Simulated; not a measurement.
## Frequency calculation, with input and output: HI

- system: HI
- method: RKS PBE0-D4/def2-TZVP

The geometry comes from this level: PBE0-D4/def2-TZVP. Figures and captions count atoms from 1; the log counts them from 0 in places.

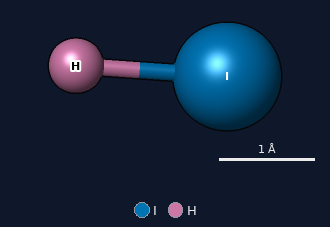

*The structure (ball-and-stick view, seen at a tilt).*

### Input
```yaml
crystal:
  periodic: [false, false, false]
  atoms:
    - {symbol: I, position_ang: [-2.381933, -1.109620, 1.885663]}
    - {symbol: H, position_ang: [-1.209214, -0.424484, 1.021380]}
basis:
  gaussian: {orbitals: def2-TZVP}
hamiltonian: {xc: pbe0, dispersion: d4}
phonons: {temperatures: {t_min: 298.15, t_max: 900, t_step: 200}}
```

Run as:
```bash
dft run in.yaml --threads 4 --pin off --events-out ev --progress --plain --max-ram 9574MiB
```

### What the program printed
```
Functional definition: PBE0
  name "PBE0"
  cite "Adamo & Barone, J. Chem. Phys. 110, 6158 (1999) doi:10.1063/1.478522"
  cite "Perdew, Burke & Ernzerhof, Phys. Rev. Lett. 77, 3865 (1996) doi:10.1103/PhysRevLett.77.3865"
  parent pbe
  parameter a = 0.25
  parameter kappa = 0.804
  parameter beta = 0.06672455060314922
  exchange = (1 - a)*pbe_x(kappa = kappa, mu = beta*pi^2/3) + a*exact_x
  correlation = pbe_c(beta = beta)
462 factors; their error is unknown
mean field evaluation 1: about -8117.2928 eV, gradient 4.2e0 eV
mean field evaluation 2: about -8117.3264 eV, gradient 3.5e0 eV
mean field evaluation 4: about -8117.3464 eV, gradient 1.3e-1 eV
mean field evaluation 8: about -8117.6351 eV, gradient 9.4e-2 eV
mean field -8117.63517322 eV, -298.3175902851 hartree, gradient 1.6e-5 eV, S^2 0.000000; 0 other end points of the search recorded, 0 dependent functions left out
the calculation of the forces begins
reference -8117.63519190 eV, -298.3175909714 hartree; 13, 13 occupied and 43, 43 virtual orbitals, 462 factors
these checks for a lower state are left out or cut short: stability, starts, cluster_reference, orbital_swaps, neighbouring_geometries, increment
462 factors; their error is unknown
mean field evaluation 16: about -8117.3461 eV, gradient 7.3e-1 eV
mean field -8117.63517322 eV, -298.3175902851 hartree, gradient 7.5e-7 eV, S^2 0.000000; 0 other end points of the search recorded, 0 dependent functions left out
the calculation of the forces begins
reference -8117.63519190 eV, -298.3175909715 hartree; 13, 13 occupied and 43, 43 virtual orbitals, 462 factors
these checks for a lower state are left out or cut short: stability, starts, cluster_reference, orbital_swaps, neighbouring_geometries, increment
462 factors; their error is unknown
mean field -8117.63517322 eV, -298.3175902851 hartree, gradient 7.5e-7 eV, S^2 0.000000; 0 other end points of the search recorded, 0 dependent functions left out
the calculation of the forces begins
reference -8117.63519190 eV, -298.3175909715 hartree; 13, 13 occupied and 43, 43 virtual orbitals, 462 factors
these checks for a lower state are left out or cut short: stability, starts, cluster_reference, orbital_swaps, neighbouring_geometries, increment
462 factors; their error is unknown
mean field evaluation 32: about -8117.3461 eV, gradient 7.3e-1 eV
mean field -8117.63517322 eV, -298.3175902851 hartree, gradient 7.5e-7 eV, S^2 0.000000; 0 other end points of the search recorded, 0 dependent functions left out
the calculation of the forces begins
reference -8117.63519190 eV, -298.3175909715 hartree; 13, 13 occupied and 43, 43 virtual orbitals, 462 factors
these checks for a lower state are left out or cut short: stability, starts, cluster_reference, orbital_swaps, neighbouring_geometries, increment
462 factors; their error is unknown
mean field -8117.63517322 eV, -298.3175902851 hartree, gradient 7.5e-7 eV, S^2 0.000000; 0 other end points of the search recorded, 0 dependent functions left out
the calculation of the forces begins
reference -8117.63519190 eV, -298.3175909715 hartree; 13, 13 occupied and 43, 43 virtual orbitals, 462 factors
these checks for a lower state are left out or cut short: stability, starts, cluster_reference, orbital_swaps, neighbouring_geometries, increment
462 factors; their error is unknown
mean field -8117.63510877 eV, -298.3175879166 hartree, gradient 7.5e-7 eV, S^2 0.000000; 0 other end points of the search recorded, 0 dependent functions left out
the calculation of the forces begins
reference -8117.63512745 eV, -298.3175886030 hartree; 13, 13 occupied and 43, 43 virtual orbitals, 462 factors
these checks for a lower state are left out or cut short: stability, starts, cluster_reference, orbital_swaps, neighbouring_geometries, increment
462 factors; their error is unknown
mean field -8117.63511133 eV, -298.3175880107 hartree, gradient 7.5e-7 eV, S^2 0.000000; 0 other end points of the search recorded, 0 dependent functions left out
the calculation of the forces begins
reference -8117.63513001 eV, -298.3175886970 hartree; 13, 13 occupied and 43, 43 virtual orbitals, 462 factors
these checks for a lower state are left out or cut short: stability, starts, cluster_reference, orbital_swaps, neighbouring_geometries, increment
462 factors; their error is unknown
mean field evaluation 64: about -8117.3461 eV, gradient 7.3e-1 eV
mean field -8117.63517322 eV, -298.3175902851 hartree, gradient 7.5e-7 eV, S^2 0.000000; 0 other end points of the search recorded, 0 dependent functions left out
the calculation of the forces begins
reference -8117.63519190 eV, -298.3175909715 hartree; 13, 13 occupied and 43, 43 virtual orbitals, 462 factors
these checks for a lower state are left out or cut short: stability, starts, cluster_reference, orbital_swaps, neighbouring_geometries, increment
462 factors; their error is unknown
mean field -8117.63517322 eV, -298.3175902851 hartree, gradient 7.5e-7 eV, S^2 0.000000; 0 other end points of the search recorded, 0 dependent functions left out
the calculation of the forces begins
reference -8117.63519190 eV, -298.3175909715 hartree; 13, 13 occupied and 43, 43 virtual orbitals, 462 factors
these checks for a lower state are left out or cut short: stability, starts, cluster_reference, orbital_swaps, neighbouring_geometries, increment
462 factors; their error is unknown
mean field -8117.63517322 eV, -298.3175902851 hartree, gradient 7.5e-7 eV, S^2 0.000000; 0 other end points of the search recorded, 0 dependent functions left out
the calculation of the forces begins
reference -8117.63519190 eV, -298.3175909715 hartree; 13, 13 occupied and 43, 43 virtual orbitals, 462 factors
these checks for a lower state are left out or cut short: stability, starts, cluster_reference, orbital_swaps, neighbouring_geometries, increment
462 factors; their error is unknown
mean field -8117.63517322 eV, -298.3175902851 hartree, gradient 7.5e-7 eV, S^2 0.000000; 0 other end points of the search recorded, 0 dependent functions left out
the calculation of the forces begins
reference -8117.63519190 eV, -298.3175909715 hartree; 13, 13 occupied and 43, 43 virtual orbitals, 462 factors
these checks for a lower state are left out or cut short: stability, starts, cluster_reference, orbital_swaps, neighbouring_geometries, increment
462 factors; their error is unknown
mean field evaluation 96: about -8117.3460 eV, gradient 7.5e-1 eV
mean field -8117.63511133 eV, -298.3175880107 hartree, gradient 7.5e-7 eV, S^2 0.000000; 0 other end points of the search recorded, 0 dependent functions left out
the calculation of the forces begins
reference -8117.63513001 eV, -298.3175886970 hartree; 13, 13 occupied and 43, 43 virtual orbitals, 462 factors
these checks for a lower state are left out or cut short: stability, starts, cluster_reference, orbital_swaps, neighbouring_geometries, increment
462 factors; their error is unknown
mean field -8117.63510877 eV, -298.3175879166 hartree, gradient 7.5e-7 eV, S^2 0.000000; 0 other end points of the search recorded, 0 dependent functions left out
the calculation of the forces begins
reference -8117.63512745 eV, -298.3175886030 hartree; 13, 13 occupied and 43, 43 virtual orbitals, 462 factors
Total energy: -8117.64232115 eV, -298.3178529667 hartree
Atom 0 at    -2.381933    -1.109620     1.885663 Å, force    -0.000429    -0.000251     0.000316 eV/Å
Atom 1 at    -1.209214    -0.424484     1.021380 Å, force     0.000429     0.000251    -0.000316 eV/Å
Dipole moment:     0.077290     0.045155    -0.056962 e Å
Vibrations: 2344.51 cm⁻¹, zero-point energy 0.145341 eV
```

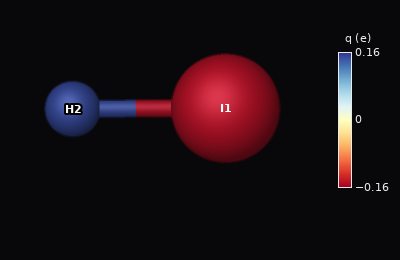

*Mulliken charges, as the colour of each atom (ball-and-stick view, seen at a tilt; atoms are numbered from 1 in the order of the input; Mulliken charges depend strongly on the basis).*

By element: I −0.15 and H +0.15 e.

### Results in brief

| quantity | value |
| --- | --- |
| outcome | converged |
| total energy | −8117.6423 eV |
| mean-field energy | −8117.6352 eV |
| dispersion energy | −0.0071 eV |
| largest force (length of the vector) | 0.001 eV/Å |
| dipole moment | 0.51 D |
| hardware | 4 threads of Oxide Virtual Turin-like, 27 GiB of memory available, shared host |
| wall time | 3 s (CPU time 7.3 s) |
| peak memory | 0.45 GiB |
